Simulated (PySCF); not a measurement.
**Si₄H₁₀: NMR shifts and electronic excitations in gas and solvents**

Aim: compute the NMR shifts and electronic excitations of Si₄H₁₀ (`[SiH3][SiH]([SiH3])[SiH3]`), and see what a dielectric continuum does where one was used.

Programs: PySCF 2.14.0, with density-fitted response routines of our own. Each step states its level of theory. These are calculated values for one molecule, in the gas phase or a continuum, unless marked as measured. Atoms count from 0, in the outputs and in this text.

**What was measured.**

C. Corminboeuf, T. Heine, J. Weber, Chem. Phys. Lett. 357 (2002) 1 reports: 29Si shift of Si0, Si2, Si3 against TMS (phase not stated) -93.6 ppm; 29Si shift of Si1 against TMS (phase not stated) -136.3 ppm.

The results are compared with them further down.

## 1. The starting structure

14 atoms, charge 0, multiplicity 1; geometry from: GFN2-xTB. The atoms were then displaced at random by about 0.01 Å, so the start is not that level's minimum.

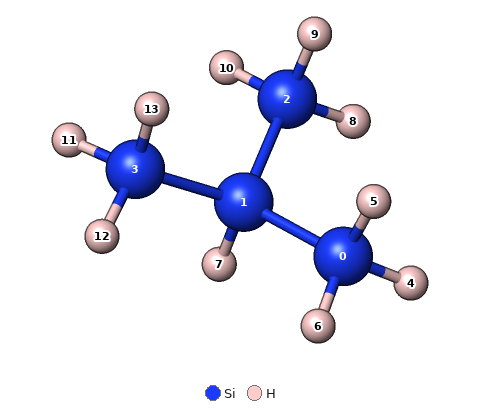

The starting geometry (silicon blue, hydrogen pink), atoms numbered.

## 2. Optimising the geometry at PBE0-D3(BJ)/def2-SVP

What the job is given:

```
{"job": {"xc": "PBE0", "basis": "def2-SVP", "d3": "d3bj", "grid": 1, "shake": 0.01, "kind": "geom"}, "charge": 0, "multiplicity": 1}
Si     0.013880     2.086940    -0.887210
Si     0.044560     0.157200     0.374830
Si     1.900950    -1.152050    -0.076700
Si    -1.906490    -1.039020     0.269760
H      1.200550     2.921250    -0.772820
H     -0.144440     1.805680    -2.319470
H     -1.119100     2.989800    -0.554750
H      0.203040     0.603980     1.783770
H      3.184820    -0.423220     0.106710
H      1.892070    -1.645180    -1.438020
H      2.009920    -2.335500     0.799300
H     -1.942490    -2.220890     1.147240
H     -3.143740    -0.240600     0.635600
H     -2.200700    -1.523460    -1.080960
```

Started as:

```console
> OMP_NUM_THREADS=1 python probes_run.py task.json out
```

This one command runs all jobs of the session in turn.

The program printed:

```text
step   0  E = -1163.10888792  max force = 0.023580
step   1  E = -1163.11572535  max force = 0.005616
step   2  E = -1163.11638993  max force = 0.001934
step   3  E = -1163.11657287  max force = 0.001110
step   4  E = -1163.11662976  max force = 0.001409
step   5  E = -1163.11669475  max force = 0.000930
step   6  E = -1163.11670736  max force = 0.000357
optimisation converged
```

Wall time 38 s (1 thread of Arm Neoverse V2, shared host); peak memory 0.52 GiB.

Relaxation path:

| step | energy from step 0 (eV) | largest force component (eV/Å) |
| --- | --- | --- |
| 0 | 0.0000 | 1.2125 |
| 1 | -0.1861 | 0.2888 |
| 2 | -0.2041 | 0.0995 |
| 3 | -0.2091 | 0.0571 |
| 4 | -0.2107 | 0.0725 |
| 5 | -0.2124 | 0.0478 |
| 6 | -0.2128 | 0.0184 |

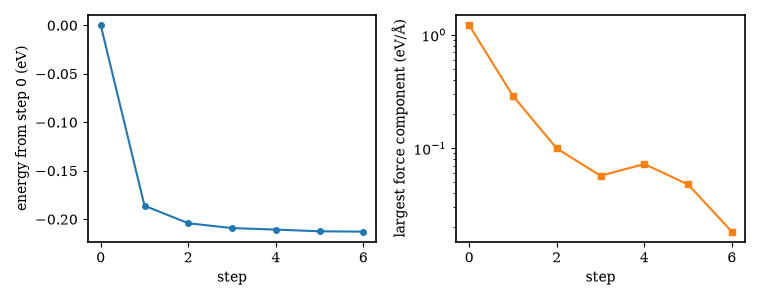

Energy and force, step by step.

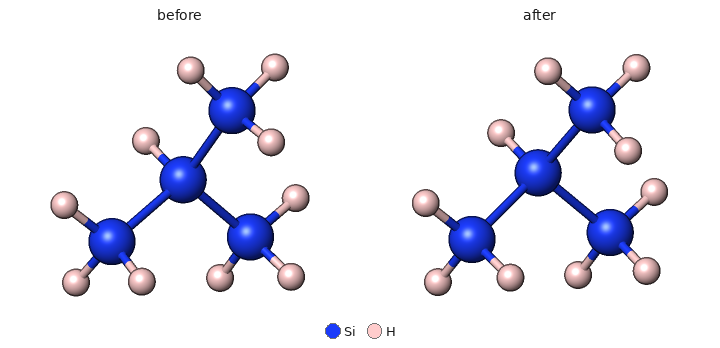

The geometry before (left) and after (right).

Distances of close pairs at the start and the end, largest changes first:

| bond | before (Å) | after (Å) | change (Å) |
| --- | --- | --- | --- |
| Si1–Si3 | 2.291 | 2.343 | +0.052 |
| Si2–H9 | 1.448 | 1.496 | +0.048 |
| Si0–H4 | 1.455 | 1.495 | +0.040 |
| Si0–Si1 | 2.306 | 2.345 | +0.039 |
| Si3–H13 | 1.465 | 1.496 | +0.031 |
| Si1–Si2 | 2.316 | 2.344 | +0.028 |
| Si0–H5 | 1.468 | 1.496 | +0.028 |
| Si3–H11 | 1.472 | 1.496 | +0.023 |

The next job starts from the end point, and lists it.

| at the end point | value |
| --- | --- |
| point group (found at 0.08 Å tolerance) | C3v |
| rotational constants (GHz, main isotopes) | 1.888, 1.880, 1.048 |
| dipole moment (D) | 0.14 |

## 3. Shielding tensors: PBE0/pcSseg-1 in chloroform

What the job is given:

```
{"job": {"kind": "nmr", "xc": "PBE0", "basis": "pcSseg-1", "solvent": "chloroform", "pop": true}, "charge": 0, "multiplicity": 1}
Si     0.011643     2.000213    -0.817014
Si     0.075949     0.154813     0.628015
Si     1.881405    -1.215787     0.029479
Si    -1.915547    -1.055934     0.388046
H      1.269777     2.802247    -0.715784
H     -0.130612     1.503687    -2.221038
H     -1.153035     2.882981    -0.499586
H      0.228534     0.620982     2.044643
H      3.173027    -0.471861     0.149802
H      1.702988    -1.644881    -1.392510
H      1.940194    -2.432868     0.896221
H     -1.910556    -2.270258     1.261126
H     -3.101234    -0.214017     0.737329
H     -2.040667    -1.490110    -1.038213
```

Level: GIAO PBE0/pcSseg-1 NMR shielding, non-relativistic, IEF-PCM chloroform.

The program printed:

```text
coarse grid: 12696 points
cycle   1  E = -1163.4040560110  dE = -3.937e-01  |g| = 1.396e-01  |ddm| = 3.178e+00
cycle   2  E = -1163.4080643224  dE = -4.008e-03  |g| = 6.148e-02  |ddm| = 2.429e-01
cycle   3  E = -1163.4086324606  dE = -5.681e-04  |g| = 1.470e-02  |ddm| = 8.352e-02
cycle   4  E = -1163.4087007564  dE = -6.830e-05  |g| = 5.099e-03  |ddm| = 2.911e-02
cycle   5  E = -1163.4087102524  dE = -9.496e-06  |g| = 6.872e-04  |ddm| = 8.763e-03
final grid: 101424 points
cycle   6  E = -1163.4295047542  dE = -8.465e-06  |g| = 2.091e-03  |ddm| = 1.214e-02
cycle   7  E = -1163.4295049610  dE = -2.068e-07  |g| = 1.106e-03  |ddm| = 2.673e-03
cycle   8  E = -1163.4295051506  dE = -1.896e-07  |g| = 1.414e-04  |ddm| = 1.304e-03
cycle   9  E = -1163.4295051584  dE = -7.796e-09  |g| = 2.567e-05  |ddm| = 2.555e-04
cycle  10  E = -1163.4295051586  dE = -1.987e-10  |g| = 7.821e-06  |ddm| = 4.556e-05
converged SCF energy = -1163.4295051586

GIAO shielding tensors (ppm)
atom      isotropic    diamagn.    paramagn.     s11        s22        s33       span
  0 Si     453.131     880.184    -427.053    443.866    448.222    467.306     23.440
  1 Si     485.559     882.550    -396.991    478.200    478.873    499.605     21.405
  2 Si     453.223     880.139    -426.916    443.831    448.706    467.133     23.302
  3 Si     453.289     880.154    -426.865    443.409    448.946    467.512     24.103
  4 H       27.524      28.990      -1.466     23.893     25.457     33.223      9.329
  5 H       27.737      29.396      -1.659     24.598     25.968     32.645      8.047
  6 H       27.529      29.003      -1.474     23.887     25.490     33.209      9.322
  7 H       28.054      30.133      -2.079     24.852     24.863     34.448      9.597
  8 H       27.523      28.947      -1.425     23.887     25.469     33.212      9.326
  9 H       27.734      29.343      -1.609     24.588     25.972     32.642      8.055
 10 H       27.526      28.938      -1.412     23.886     25.474     33.219      9.333
 11 H       27.525      28.950      -1.425     23.878     25.476     33.220      9.343
 12 H       27.528      28.962      -1.434     23.897     25.467     33.219      9.323
 13 H       27.737      29.361      -1.624     24.595     25.973     32.644      8.048
```

Run time: 13 s. Hardware: 1 thread of Arm Neoverse V2, shared host; peak memory 0.81 GiB.

Shifts follow as δ = σ(reference) − σ, with reference shieldings (ppm) from runs at the same level and on the same kind of geometry: 1H TMS 31.25, 29Si TMS 351.9. The references are single molecules in the same continuum. Atoms listed in one row are averaged.

| atoms | environment | σ (ppm) | δ (ppm) | measured |
| --- | --- | --- | --- | --- |
| H4, H5, H6, H8, H9 and 4 more | hydrogen on a silicon bonded to Si | 27.60 | 3.65 | – |
| H7 | hydrogen on a silicon bonded to 3 Si | 28.05 | 3.19 | – |
| Si0, Si2, Si3 | silicon bonded to Si, 3 H | 453.2 | -101.4 | -93.6 |
| Si1 | silicon bonded to 3 Si, H | 485.6 | -133.7 | -136.3 |

Measured data from: C. Corminboeuf, T. Heine, J. Weber, Chem. Phys. Lett. 357 (2002) 1, against TMS.

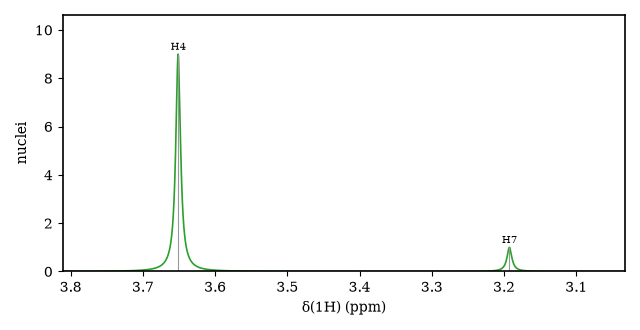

1H lines at the computed shifts, without couplings. Lines are broadened to a width of 0.01 ppm (Lorentzian).

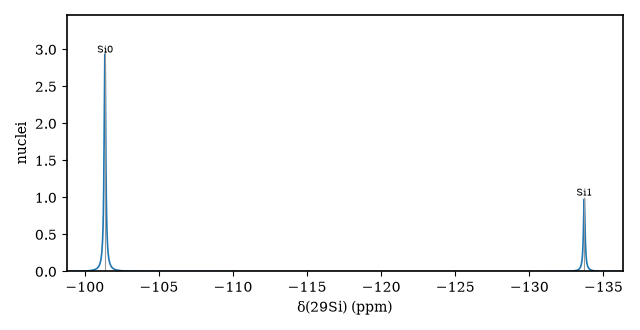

29Si lines at the computed shifts, without couplings. Lines are broadened to a width of 0.13 ppm (Lorentzian).

The run also stored atomic charges by several schemes (e):

| atoms | Mulliken | IAO | Hirshfeld | ESP fit |
| --- | --- | --- | --- | --- |
| Si0, Si2, Si3 | 0.25 | 0.29 | 0.21 | 0.18 |
| Si1 | -0.29 | 0.00 | 0.09 | 0.06 |

ESP fit charges:

Si0 0.18; Si1 0.06; Si2 0.18; Si3 0.18; H4 -0.06; H5 -0.06; H6 -0.06; H7 -0.05; H8 -0.06; H9 -0.06; H10 -0.06; H11 -0.06; H12 -0.06; H13 -0.06

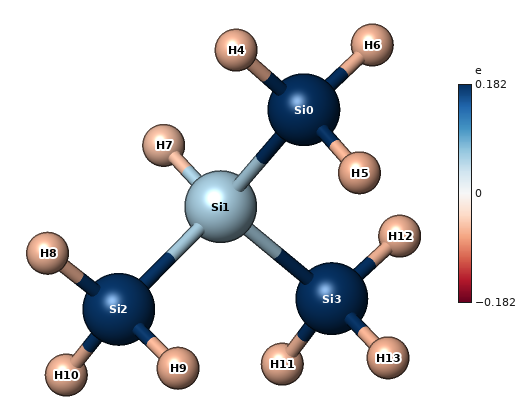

ESP fit charges, as colours on the atoms.

Mayer bond orders: Si0–Si1 0.88, Si1–Si2 0.88, Si1–Si3 0.88.

## 4. Nuclear shieldings: PBE0/pcSseg-1 in methanol

The job, as its differences from that of step 3:

```diff
@@ -1,2 +1,2 @@
-{"job": {"kind": "nmr", "xc": "PBE0", "basis": "pcSseg-1", "solvent": "chloroform", "pop": true}, "charge": 0, "multiplicity": 1}
+{"job": {"kind": "nmr", "xc": "PBE0", "basis": "pcSseg-1", "solvent": "methanol", "pop": false}, "charge": 0, "multiplicity": 1}
 Si     0.011643     2.000213    -0.817014
```

With the program's defaults for keys left out, this is: GIAO PBE0/pcSseg-1 NMR shielding, non-relativistic, IEF-PCM methanol.

The program printed:

```text
coarse grid: 12696 points
cycle   1  E = -1163.4042239117  dE = -3.937e-01  |g| = 1.390e-01  |ddm| = 3.177e+00
cycle   2  E = -1163.4082793359  dE = -4.055e-03  |g| = 5.985e-02  |ddm| = 2.453e-01
cycle   3  E = -1163.4087980045  dE = -5.187e-04  |g| = 1.367e-02  |ddm| = 7.902e-02
cycle   4  E = -1163.4088553659  dE = -5.736e-05  |g| = 4.795e-03  |ddm| = 2.746e-02
cycle   5  E = -1163.4088638203  dE = -8.454e-06  |g| = 6.629e-04  |ddm| = 8.438e-03
final grid: 101424 points
cycle   6  E = -1163.4296591216  dE = -8.476e-06  |g| = 2.064e-03  |ddm| = 1.216e-02
cycle   7  E = -1163.4296593293  dE = -2.077e-07  |g| = 1.063e-03  |ddm| = 2.589e-03
cycle   8  E = -1163.4296594935  dE = -1.642e-07  |g| = 1.258e-04  |ddm| = 1.205e-03
cycle   9  E = -1163.4296594995  dE = -6.009e-09  |g| = 2.373e-05  |ddm| = 2.293e-04
cycle  10  E = -1163.4296594997  dE = -1.858e-10  |g| = 7.647e-06  |ddm| = 4.474e-05
converged SCF energy = -1163.4296594997

GIAO shielding tensors (ppm)
atom      isotropic    diamagn.    paramagn.     s11        s22        s33       span
  0 Si     452.905     880.175    -427.270    443.570    447.962    467.181     23.611
  1 Si     485.067     882.508    -397.440    477.797    478.482    498.923     21.126
  2 Si     452.996     880.129    -427.133    443.540    448.445    467.003     23.463
  3 Si     453.064     880.145    -427.081    443.117    448.684    467.391     24.274
  4 H       27.531      29.003      -1.471     23.906     25.467     33.220      9.314
  5 H       27.742      29.410      -1.668     24.609     25.977     32.641      8.031
  6 H       27.536      29.016      -1.480     23.901     25.500     33.207      9.306
  7 H       28.046      30.113      -2.067     24.847     24.858     34.434      9.588
  8 H       27.530      28.960      -1.430     23.900     25.480     33.210      9.311
  9 H       27.739      29.356      -1.618     24.598     25.980     32.638      8.040
 10 H       27.533      28.949      -1.417     23.898     25.484     33.216      9.318
 11 H       27.532      28.963      -1.431     23.890     25.486     33.218      9.328
 12 H       27.535      28.976      -1.441     23.910     25.478     33.218      9.307
 13 H       27.743      29.376      -1.633     24.606     25.982     32.639      8.033
```

Wall time 12 s (1 thread of Arm Neoverse V2, shared host); peak memory 0.9 GiB.

Key values: δ Si0 -101.2, Si1 -133.3, H4 3.64, H7 3.19 ppm (means over like atoms).

## 5. Nuclear shieldings: WP04/pcSseg-1 in chloroform

The job, as its differences from that of step 4:

```diff
@@ -1,2 +1,2 @@
-{"job": {"kind": "nmr", "xc": "PBE0", "basis": "pcSseg-1", "solvent": "methanol", "pop": false}, "charge": 0, "multiplicity": 1}
+{"job": {"kind": "nmr", "xc": "WP04", "basis": "pcSseg-1", "solvent": "chloroform", "pop": false}, "charge": 0, "multiplicity": 1}
 Si     0.011643     2.000213    -0.817014
```

Method: GIAO WP04/pcSseg-1 NMR shielding, non-relativistic, IEF-PCM chloroform.

The program printed:

```text
coarse grid: 12696 points
cycle   1  E = -1177.3089576540  dE = -4.521e-01  |g| = 2.626e-01  |ddm| = 3.256e+00
cycle   2  E = -1177.3189126552  dE = -9.955e-03  |g| = 1.056e-01  |ddm| = 4.672e-01
cycle   3  E = -1177.3199270526  dE = -1.014e-03  |g| = 1.039e-02  |ddm| = 9.832e-02
cycle   4  E = -1177.3199470912  dE = -2.004e-05  |g| = 4.289e-03  |ddm| = 1.891e-02
cycle   5  E = -1177.3199513431  dE = -4.252e-06  |g| = 6.940e-04  |ddm| = 6.338e-03
final grid: 101424 points
cycle   6  E = -1177.3412488127  dE = -4.940e-06  |g| = 2.270e-03  |ddm| = 1.481e-02
cycle   7  E = -1177.3412490355  dE = -2.228e-07  |g| = 1.608e-03  |ddm| = 4.174e-03
cycle   8  E = -1177.3412495738  dE = -5.383e-07  |g| = 1.614e-04  |ddm| = 2.142e-03
cycle   9  E = -1177.3412495849  dE = -1.111e-08  |g| = 3.324e-05  |ddm| = 3.026e-04
cycle  10  E = -1177.3412495852  dE = -3.110e-10  |g| = 7.895e-06  |ddm| = 5.410e-05
converged SCF energy = -1177.3412495852

GIAO shielding tensors (ppm)
atom      isotropic    diamagn.    paramagn.     s11        s22        s33       span
  0 Si     421.754     882.528    -460.773    410.368    415.572    439.322     28.954
  1 Si     440.762     885.931    -445.168    435.997    436.626    449.664     13.667
  2 Si     421.855     882.451    -460.595    410.394    415.996    439.177     28.783
  3 Si     421.928     882.473    -460.545    410.059    416.200    439.524     29.465
  4 H       28.380      30.048      -1.667     25.130     26.478     33.533      8.402
  5 H       28.568      30.987      -2.419     25.746     26.902     33.055      7.309
  6 H       28.383      30.073      -1.690     25.122     26.507     33.520      8.397
  7 H       28.917      31.286      -2.370     26.064     26.075     34.611      8.547
  8 H       28.378      29.993      -1.615     25.123     26.488     33.524      8.400
  9 H       28.565      30.919      -2.354     25.737     26.905     33.053      7.316
 10 H       28.380      29.957      -1.577     25.121     26.492     33.527      8.406
 11 H       28.380      29.973      -1.593     25.114     26.495     33.530      8.416
 12 H       28.383      30.017      -1.635     25.132     26.487     33.529      8.398
 13 H       28.569      30.942      -2.372     25.744     26.908     33.055      7.311
```

Run time: 12 s. Hardware: 1 thread of Arm Neoverse V2, shared host; peak memory 0.9 GiB.

In short: δ Si0 -83.2, Si1 -102.1, H4 3.11, H7 2.63 ppm (means over like atoms).

## 6. NMR shieldings: wB97X-D/pcSseg-1 in chloroform

The job, as its differences from that of step 5:

```diff
@@ -1,2 +1,2 @@
-{"job": {"kind": "nmr", "xc": "WP04", "basis": "pcSseg-1", "solvent": "chloroform", "pop": false}, "charge": 0, "multiplicity": 1}
+{"job": {"kind": "nmr", "xc": "wB97X-D", "basis": "pcSseg-1", "solvent": "chloroform", "pop": false}, "charge": 0, "multiplicity": 1}
 Si     0.011643     2.000213    -0.817014
```

Method: GIAO wB97X-D/pcSseg-1 NMR shielding, non-relativistic, IEF-PCM chloroform.

The program printed:

```text
coarse grid: 12696 points
cycle   1  E = -1163.8706032897  dE = -4.667e-01  |g| = 1.845e-01  |ddm| = 3.155e+00
cycle   2  E = -1163.8833897394  dE = -1.279e-02  |g| = 7.249e-02  |ddm| = 3.265e-01
cycle   3  E = -1163.8848549383  dE = -1.465e-03  |g| = 2.034e-02  |ddm| = 1.332e-01
cycle   4  E = -1163.8850128271  dE = -1.579e-04  |g| = 3.549e-03  |ddm| = 4.931e-02
cycle   5  E = -1163.8850181113  dE = -5.284e-06  |g| = 1.026e-03  |ddm| = 1.099e-02
final grid: 101424 points
cycle   6  E = -1163.9172442684  dE = -3.107e-05  |g| = 3.208e-03  |ddm| = 1.914e-02
cycle   7  E = -1163.9172455766  dE = -1.308e-06  |g| = 1.297e-03  |ddm| = 4.953e-03
cycle   8  E = -1163.9172457513  dE = -1.748e-07  |g| = 1.598e-04  |ddm| = 1.050e-03
cycle   9  E = -1163.9172457690  dE = -1.764e-08  |g| = 3.284e-05  |ddm| = 6.988e-04
cycle  10  E = -1163.9172457698  dE = -7.963e-10  |g| = 1.082e-05  |ddm| = 1.273e-04
converged SCF energy = -1163.9172457698

GIAO shielding tensors (ppm)
atom      isotropic    diamagn.    paramagn.     s11        s22        s33       span
  0 Si     453.626     880.071    -426.445    445.344    449.445    466.090     20.746
  1 Si     487.461     882.737    -395.276    479.931    480.609    501.843     21.911
  2 Si     453.709     880.017    -426.308    445.299    449.930    465.897     20.598
  3 Si     453.751     880.038    -426.287    444.878    450.104    466.271     21.393
  4 H       27.688      29.107      -1.418     24.074     25.643     33.348      9.274
  5 H       27.887      29.619      -1.733     24.742     26.137     32.782      8.040
  6 H       27.694      29.124      -1.429     24.070     25.675     33.338      9.268
  7 H       28.248      30.310      -2.062     25.072     25.083     34.589      9.517
  8 H       27.688      29.062      -1.374     24.069     25.656     33.339      9.270
  9 H       27.885      29.564      -1.679     24.733     26.141     32.781      8.049
 10 H       27.692      29.048      -1.356     24.069     25.661     33.346      9.277
 11 H       27.689      29.061      -1.371     24.060     25.662     33.346      9.286
 12 H       27.693      29.080      -1.387     24.078     25.652     33.348      9.270
 13 H       27.888      29.583      -1.695     24.739     26.142     32.783      8.044
```

Wall time 16 s (1 thread of Arm Neoverse V2, shared host); peak memory 0.89 GiB.

Key values: δ Si0 -100.9, Si1 -134.6, H4 3.60, H7 3.11 ppm (means over like atoms).

(Part 1 of 2 ends here.)
